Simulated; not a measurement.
# LaBi (100): surface energy and levels, part 2 of 2

Aim: for LaBi, find the bulk's equilibrium cell, then compute energy, relaxation and work function or band edges of the (100) face.

DFT PBEsol, scalar-relativistic, plane waves, PAW. The steps go on from the part before.

### Step 7. Relaxing the (100) slab

The COD entry's cell or inner coordinates are ideal or old and differ from later refinements, so a difference from it is no clean test against experiment.

Input file input.yaml:

```yaml
crystal:
  lattice:
    - [4.6363964929, 0.0, 0.0]
    - [0.0, 4.6363964929, 0.0]
    - [0.0, 0.0, 24.8352822013]
  atoms:
    - { symbol: La, position: [0.5, 0.5, 0.3019897233] }
    - { symbol: Bi, position: [0.0, 0.0, 0.3019897233] }
    - { symbol: La, position: [0.0, 0.0, 0.4339965744] }
    - { symbol: Bi, position: [0.5, 0.5, 0.4339965744] }
    - { symbol: La, position: [0.5, 0.5, 0.5660034256] }
    - { symbol: Bi, position: [0.0, 0.0, 0.5660034256] }
    - { symbol: La, position: [0.0, 0.0, 0.6980102767] }
    - { symbol: Bi, position: [0.5, 0.5, 0.6980102767] }
basis:
  ecutwfc: 420
kpoints:
  mp_grid: { grid: [8, 8, 1] }
hamiltonian:
  xc: pbesol
scf:
  occupations: { method: gaussian, width: 0.1 }
output:
  forces: true
  eigenvalues: true
  write_density: true
  write_potential: true
  elf: true
  volumetric_format: npy
relax:
  adjacent_minimum: "off"
  f_tol: 0.02
  max_steps: 60
efield:
  axis: 3
  dipole_correction: true
```

Run with:

```sh
> dft run input.yaml --threads 1 --pin off --max-ram 2560MiB --backend cpu --events-out ev --progress --plain --runs-dir out
```

Log:

```text
Warning: RAYON_NUM_THREADS=1 ignored (pool sized by the plan → 1); use --threads N
Engine: dft, aarch64-unknown-linux-gnu
Pseudopotentials: kind: paw
Pseudopotential: La, paw, valence charge 11, recommended cutoff 420 eV (normal), La.paw
Pseudopotential: Bi, paw, valence charge 15, recommended cutoff 420 eV (normal), Bi.paw
Functional definition: PBEsol
  exchange = pbesol_x
  correlation = pbesol_c
Crystal: 8 atoms, lattice volume = 533.864 Å³
Basis set: ecut = 420 eV, 10395 PW (Γ), exchange–correlation on 64×64×360 points (8 copies of the dense FFT grid, shifted against one another)
Bands: 63, of which v1, the nominal top of the filled ones, is band 52 counted from 1 (51 counted from 0)
Symmetry: 8 space group operations
k-points: 15 of 64
Non-local potential: La, projectors of the file, l = 0: 3, l = 1: 2, l = 2: 2, l = 3: 3
Non-local potential: Bi, projectors of the file, l = 0: 2, l = 1: 2, l = 2: 2, l = 3: 2
PAW form: soft (Blöchl's): semilocal exchange-correlation on the pseudo side does not see the compensation charge
PAW frozen core: La, regenerated for the run's functional, and the local potential with it (the file was generated under x = pbe(κ = 0.804, μ = 0.2195149727645171), c = pbe(β = 0.06672455060314922))
PAW frozen core: Bi, regenerated for the run's functional, and the local potential with it (the file was generated under x = pbe(κ = 0.804, μ = 0.2195149727645171), c = pbe(β = 0.06672455060314922))
PAW one-centre angular grid: La, 590 points (default); XC on 64 Gauss nodes
PAW one-centre angular grid: Bi, 590 points (default); XC on 64 Gauss nodes
Initial density: superposition of atomic densities (neutral atoms: chi_scale 0, normalization atom), corrected by the library's trained network
Initial wavefunctions: pseudopotential atomic-orbital guess
Functional: x = pbesol(κ = 0.804, μ = 0.12345679012345678), c = pbesol(β = 0.046)
SCF iter   1: F=—  HF=-73620.102538 eV  |F-HF|=—  |Δ(HF+E_count)|=         —  Δρ=1.60e-3  dr2=2.32e-2  ethr=1.77e-3  p=0.000 e·Å  D=6.98e-14 V/Å  ΔV_dip=-0.00 eV  dr2_dipole=1.24e-7  V_vac-E_F(+/−)=3.47/3.47 eV  ⟨swp⟩=6.9  Hψ=4244  notcnv=0
efield: sawtooth ramp at fractional position 0.9500 (placed from the atoms, in the widest stretch of the axis that holds none; the zero of the levels goes with the place), width 0.1000; the density the first Hamiltonian is built on has a dipole p = 0.000 e·Å; the dipole correction subtracts the counter field D = 6.98e-14 V/Å, which shifts the + side's vacuum level by -0.00 eV against the − side's; the planar-averaged density in the ramp window peaks in size at 6.2e-5 e/Å³
preconditioner: auto → LDOS  [insulator: Δε(μ)=0.138 eV  Ē_g=4.995 eV  σ=0.100 eV  W_gap=0.65  n_scr=96 (ndim 8)  ℏωp=9.1 eV  f_vac=0.433  D(μ)=0.48/eV (n_scr^D=2)  ε∞_Penn≈4.3  β→1.0]
SCF iter   2: F=—  HF=-73620.110881 eV  |F-HF|=—  |Δ(HF+E_count)|=   8.34e-3  Δρ=1.33e-3  dr2=4.70e-2  ethr=2.23e-5  p=0.000 e·Å  D=7.87e-5 V/Å  ΔV_dip=-0.00 eV  dr2_dipole=7.19e-7  V_vac-E_F(+/−)=3.60/3.60 eV  ⟨swp⟩=3.6  Hψ=2166  notcnv=0  defer=69
SCF iter   3: F=—  HF=-73620.106581 eV  |F-HF|=—  |Δ(HF+E_count)|=   4.30e-3  Δρ=5.34e-4  dr2=3.07e-2  ethr=2.23e-5  p=-0.000 e·Å  D=-2.16e-6 V/Å  ΔV_dip=0.00 eV  dr2_dipole=3.91e-8  V_vac-E_F(+/−)=3.42/3.42 eV  ⟨swp⟩=3.5  Hψ=1823  notcnv=0  defer=69
SCF iter   4: F=—  HF=-73620.103709 eV  |F-HF|=—  |Δ(HF+E_count)|=   2.87e-3  Δρ=2.36e-4  dr2=2.95e-3  ethr=2.23e-5  p=-0.000 e·Å  D=-8.37e-6 V/Å  ΔV_dip=0.00 eV  dr2_dipole=4.94e-8  V_vac-E_F(+/−)=3.47/3.47 eV  ⟨swp⟩=2.1  Hψ=1059  notcnv=0  defer=69
SCF iter   5: F=—  HF=-73620.103561 eV  |F-HF|=—  |Δ(HF+E_count)|=   1.49e-4  Δρ=5.33e-5  dr2=6.78e-5  ethr=2.84e-6  p=0.000 e·Å  D=2.11e-6 V/Å  ΔV_dip=-0.00 eV  dr2_dipole=1.58e-9  V_vac-E_F(+/−)=3.50/3.50 eV  ⟨swp⟩=2.5  Hψ=1418  notcnv=0  defer=69
iter 6 did not close the SCF: its close was put off until two iterations running show no level that it waits for move by more than its bar (scf_convergence_deferred on its scf_iter line)
SCF iter   6: F=-73620.103540 eV  HF=-73620.103544 eV  |F-HF|=3.71e-6  |Δ(HF+E_count)|=   1.65e-5  Δρ=1.74e-5  dr2=4.54e-6  ethr=9.62e-9  p=-0.000 e·Å  D=-1.83e-6 V/Å  ΔV_dip=0.00 eV  dr2_dipole=1.02e-9  V_vac-E_F(+/−)=3.50/3.50 eV  ⟨swp⟩=26.9  Hψ=11776  notcnv=0
iter 7 did not close the SCF: its close was put off until two iterations running show no level that it waits for move by more than its bar (scf_convergence_deferred on its scf_iter line)
SCF iter   7: F=-73620.103542 eV  HF=-73620.103544 eV  |F-HF|=1.57e-6  |Δ(HF+E_count)|=   4.47e-7  Δρ=6.81e-6  dr2=1.71e-6  ethr=4.37e-9  p=0.000 e·Å  D=7.29e-7 V/Å  ΔV_dip=-0.00 eV  dr2_dipole=3.22e-12  V_vac-E_F(+/−)=3.50/3.50 eV  ⟨swp⟩=15.7  Hψ=9314  notcnv=0
SCF iter   8: F=-73620.103543 eV  HF=-73620.103543 eV  |F-HF|=3.46e-7  |Δ(HF+E_count)|=   1.84e-7  Δρ=2.29e-6  dr2=3.72e-7  ethr=1.64e-9  p=0.000 e·Å  D=1.30e-7 V/Å  ΔV_dip=-0.00 eV  dr2_dipole=4.59e-12  V_vac-E_F(+/−)=3.50/3.50 eV  ⟨swp⟩=12.0  Hψ=8025  notcnv=0
SCF 1 converged in 8 iterations: F = -73620.103543 eV  dr2 = 3.72e-7
relax step   1: F+E_penalty+E_count = -73620.10354301 eV  Δ(F+E_penalty+E_count) = +0.000e0 eV  max|allowed force component| = 4.314e-1 eV/Å  Δτ_max = 0.0000 Å  (8 SCF iters, dr2 threshold 1.00e-5 eV, accepted)
[... 12 lines left out ...]
relax step   2: F+E_penalty+E_count = -73620.12318105 eV  Δ(F+E_penalty+E_count) = -1.964e-2 eV  max|allowed force component| = 4.117e-1 eV/Å  Δτ_max = 0.1942 Å  (6 SCF iters, dr2 threshold 1.16e-5 eV, accepted)
[... 9 lines left out ...]
relax step   3: F+E_penalty+E_count = -73620.16003934 eV  Δ(F+E_penalty+E_count) = -3.686e-2 eV  max|allowed force component| = 8.876e-3 eV/Å  Δτ_max = 0.0900 Å  (6 SCF iters, dr2 threshold 1.06e-5 eV, accepted)
[... 8 lines left out ...]
relax step   4: F+E_penalty+E_count = -73620.16004022 eV  Δ(F+E_penalty+E_count) = -8.834e-7 eV  max|allowed force component| = 8.028e-3 eV/Å  Δτ_max = 0.0000 Å  (4 SCF iters, accepted)
WARN: The output density's exchange-correlation potential varies sharply where the density is thin. Do not read a vacuum level from v_tot or v_xc, or from such a field of the output density. On a cell that repeats whose density bears no net charge and no dipole along the vacuum's axis use v_es (v_loc + v_h of the components); under efield.dipole_correction with no amplitude use v_es + v_field, which holds any external_charges[].barrier, or the levels of the report's work_function block, which leave it out; under a non-zero efield.amplitude the vacuum is tilted and has no level; on a cell that repeats and bears such a dipole with no correction it is tilted too, and efield.dipole_correction with no amplitude gives each side of its ramp a level where efield: is served; in a cell that repeats whose density bears a net charge (total_charge, or a fill off its count) it is curved and has none; of a slab under crystal.periodic whose density bears no net charge use v_es, which has a level on each side, short of where the two are joined; of another it falls or rises all the way out and has none; of a slab beside external_charges read slab_vacuum_level instead, which it has where they leave it neutral. The grid or the basis barely resolves most such structure, and the values can differ between equally converged runs; as a rule a tighter scf.convergence.dr2_threshold does not remove it. Where the density itself ripples (under the LDA too) a higher basis.ecutwfc lessens it. The files hold the spikes' plane waves up to the density's cutoff. Files: v_tot_of_output_density and the like, and their columns of v_z.tsv (output.write_potential); v_xc_of_output_density and the like, and their columns of v_comp_z.tsv (output.write_potential_components). Measured: with its Gaussian average of σ = 0.25 Å subtracted twice, the exchange-correlation potential is over 0.1 eV at 1294 of the grid points where the equally averaged density (valence and model cores) is under 1e-3 e/Å³, and 0.402 eV at the most among them, at an averaged density of 7.2e-8 e/Å³. The input density's (outcome.potential() and, of a run that writes arrays, v_tot and v_xc) is over 0.1 eV, so measured, at 1 points of its own thin density, 0.149 eV at the most. See output.write_potential in the manual, Limitations
SCF converged after 4 iterations
Free energy (F): -73620.160040 eV
Harris-Foulkes:  -73620.160040 eV  (|F-HF|=8.38e-8)
Internal energy: -73620.154406 eV  (E = F + TS)
E sigma→0 (E₀):  -73620.157223 eV
Entropy (-TS):   -0.005634 eV (-0.704 meV/atom)
Fermi energy:    3.685503 eV
Dipole field:    D = 0.000001 V/Å  (p = 0.000002 e·Å, saw-weighted, corrected)
Work function:   Φ+ = 3.7812 eV   Φ− = 3.7812 eV
Levels:          The Fermi level and band energies are counted from a zero that moves with the ramp; work functions are not
--- Per-component energies (eV) ---
  E_band       = -1257.293361
  E_kinetic    = 1982.191469
  E_local      = -52157.886811  (includes V_loc(G=0)·N_el)
  E_nonlocal   = 2627.509303
  E_hartree    = 24432.230211
  E_xc         = -1149.691043
  E_vxc        = -1160.208656  (∫ρ·V_xc dr)
  E_paw        = -63357.469476  (= ΣΔE_a)
  E_vpaw       = -1413.316289  (= ΣTr[D̂ρ^β])
  E_aug_tail   = -0.001895  (compensation charges beyond the density's cutoff)
  E_efield     = 0.000000  (sawtooth field / dipole correction)
  E_vefield    = 0.000000  (∫n·V_field dr)
  E_ewald      = 14001.926789
  E_core_change = 1.037047  (= ΣΔE_core)
  E_smearing   = -0.005634  (= −TS)
  E_closure    = 0.000000  (closes the sum)
  Σ components = -73620.160040   (vs F -73620.160040, Δ=0.00e0)
--- Forces (eV/Å), atoms counted from 1 ---
  atom   1  La     0.00000000     0.00000000     0.00802149
  atom   2  Bi     0.00000000     0.00000000    -0.00513916
  atom   3  La     0.00000000     0.00000000     0.00705382
  atom   4  Bi    -0.00000000     0.00000000    -0.00330261
  atom   5  La     0.00000000     0.00000000    -0.00705904
  atom   6  Bi     0.00000000     0.00000000     0.00331029
  atom   7  La     0.00000000     0.00000000    -0.00802862
  atom   8  Bi    -0.00000000     0.00000000     0.00514179
  max |Σ_I F_I| component: 2.05e-6 eV/Å
--- Band table (eV; the first three rows and the last of 15) ---
  k-point 0: bands = ["-29.2794", "-29.2794", "-29.0905", "-29.0815", "-18.0941", "-18.0888", "-18.0823", "-18.0793", "-18.0331", "-18.0308", "-18.0275", "-18.0275", "-18.0211", "-18.0211", "-17.8530", "-17.8530", "-17.8386", "-17.8382", "-17.8032", "-17.8032", "-17.8018", "-17.8018", "-17.8018", "-17.8018", "-13.0847", "-13.0795", "-12.8902", "-12.8902", "-12.8878", "-12.8878", "-12.8562", "-12.7760", "-12.7760", "-12.7455", "-12.7351", "-12.7351", "-6.7721", "-6.4978", "-6.3197", "-6.2662", "1.5897", "1.8175", "2.4460", "2.9956", "3.2200", "3.2200", "3.3755", "3.4074", "3.4074", "3.6603", "3.6603", "3.6716", "3.7720", "3.7720", "4.1619", "4.5863", "4.9987", "4.9987", "5.2049", "5.2693", "5.3044", "5.3686", "5.3695"]
[... 3 lines left out ...]
--- Relaxed structure (4 steps of the walk, 4 accepted, 0 SCFs on fresh bases) ---
  F+E_penalty+E_count = -73620.16004022 eV   max|allowed force component| = 8.028e-3 eV/Å
  atoms:
    - { symbol: La, position: [0.5, 0.5, 0.30618378377103517] }
    - { symbol: Bi, position: [2.839605410542475e-36, 0.0, 0.29963806788619174] }
    - { symbol: La, position: [2.1905527662768958e-36, 0.0, 0.4332291244009069] }
    - { symbol: Bi, position: [0.5, 0.5, 0.4351177568805729] }
    - { symbol: La, position: [0.5, 0.5, 0.5667709059941947] }
    - { symbol: Bi, position: [-1.0547105130808315e-36, 0.0, 0.5648822338807614] }
    - { symbol: La, position: [-6.247131996041175e-36, 0.0, 0.6938162493816374] }
    - { symbol: Bi, position: [0.5, 0.5, 0.7003618778046997] }
```

It took 6.9 min on 1 thread of Arm Neoverse V1, shared host; peak memory 0.81 GiB.

The steps of the relaxation:

| step | E - E(step 1) (eV/cell) | largest force component (eV/Å) |
| --- | --- | --- |
| 1 | 0.0000 | 0.4314 |
| 2 | -0.0196 | 0.4117 |
| 3 | -0.0565 | 0.0089 |
| 4 | -0.0565 | 0.0080 |

Step 1 is the start.

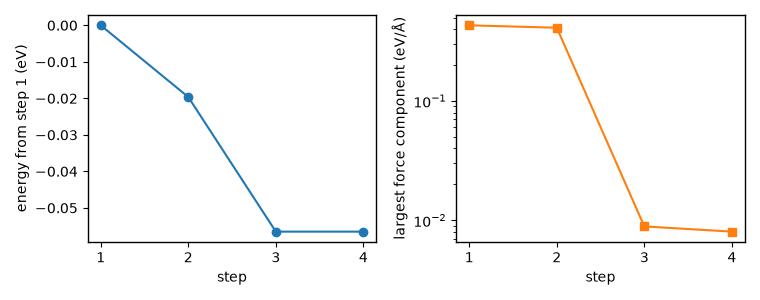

Energy and largest force along the relaxation.

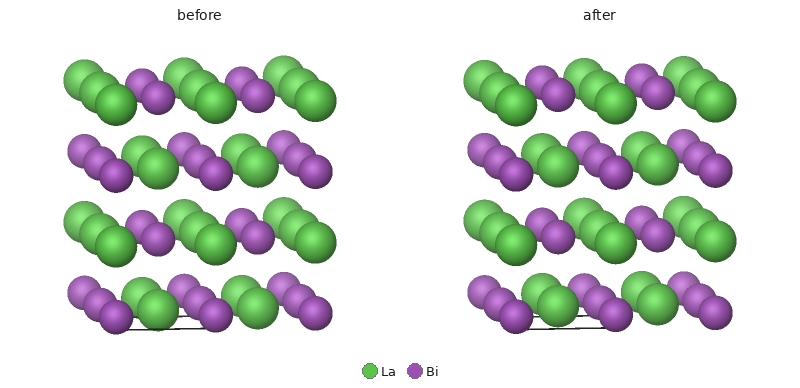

Before and after, at one scale.

This gives work function 3.78 eV; gap on the mesh 0.03 eV, too small against the smearing to count.

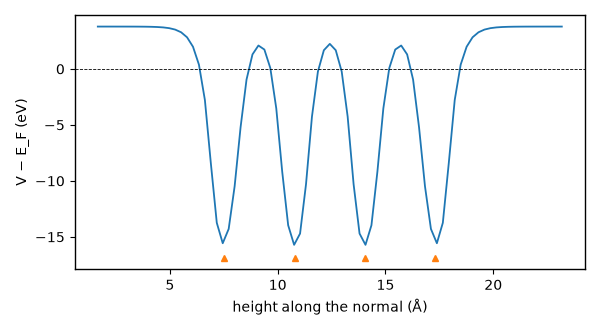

Plane-averaged electrostatic potential energy of an electron across the slab, counted from the Fermi level; triangles mark the atomic planes. The flat parts are the vacuum levels.

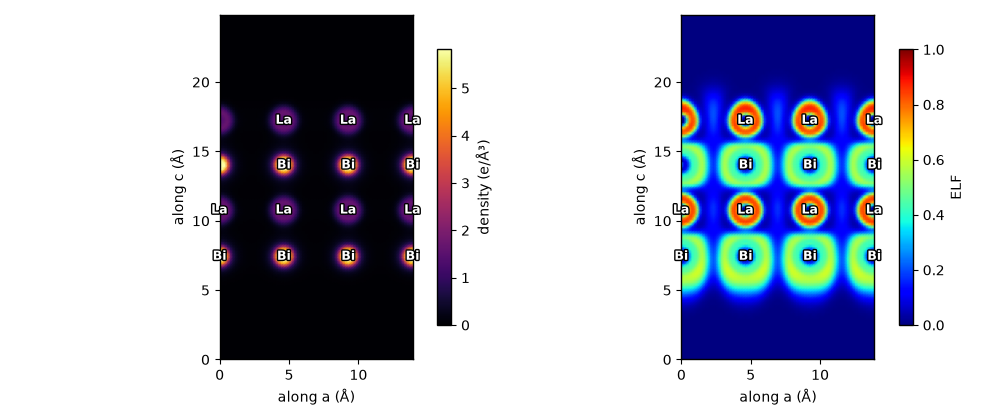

Density (left) and ELF (right) in a lattice plane of the grid's cell (edges 4.64 and 24.84 Å, at 0.000 of the third edge), which holds Bi and La. Only atoms in the plane are labelled; the density scale stops at 5.82 e/Å³. Both are smooth fields of the valence electrons: close to the nuclei they are not physical.

Outside the cores ELF peaks at 0.61 beside Bi, off the lines to its neighbours, 1.7 Å from Bi; 0.52 on the Bi–La line, 1.3 Å from Bi.

### Step 8. What the (100) slab gives

γ = (E_slab − N E_bulk) / (2A); here N = 8 and A = 21.50 Å².

|  | as cut | relaxed |
| --- | --- | --- |
| surface energy, mean of both faces | 0.56 J/m² | 0.54 J/m² |
| dipole along +c (e·Å/cell) | 0.000 | 0.000 |

How the layers moved (bottom to top):

```tsv
plane	atoms	spacing to the next, as cut (Å)	relaxed (Å)	change (%)	rumpling (Å)
1	LaBi	3.278	3.260	-0.6	0.163
2	LaBi	3.278	3.270	-0.3	0.047
3	LaBi	3.278	3.260	-0.6	0.047
4	LaBi				0.163
```

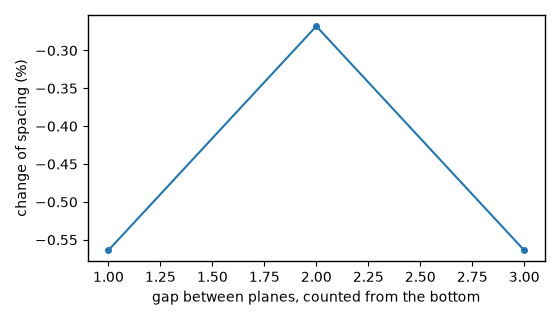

Change of each interlayer spacing on relaxation.

### Step 9. Outcome

The summary covers parts 1 to 2.

```
                                   quantity                                                                      value
          bulk: relaxed cell (conventional)  a = 6.557 Å, b = 6.557 Å, c = 6.557 Å, α = 90.00°, β = 90.00°, γ = 90.00°
                 bulk: space group (0.01 Å)                                                            Fm-3m (No. 225)
                               bulk: volume                                                              35.24 Å³/atom
surface energy, (100), cut with LaBi on top                                                                  0.54 J/m²
```

In words: Relaxation left the bulk's volume within 0.5 % of the start. Against the measured lattice constant a of LaBi, 6.5799 Å (quoted in “Asymmetric mass acquisition in LaBi - a new topological semimetal candidate”, 2016, arxiv:1604.08945), the calculated 6.557 Å is off by -0.4 %. That is the cell relaxed with PBEsol, without thermal expansion or zero-point motion. The outermost spacing of (100) contracts by 0.6 %, and relaxation gains 0.020 J/m² a face. The top plane rumples by 0.16 Å. Gaps are read on the k points sampled, so a crossing between them can be missed. Spin-orbit coupling is left out, which matters for the bands of Bi, La.
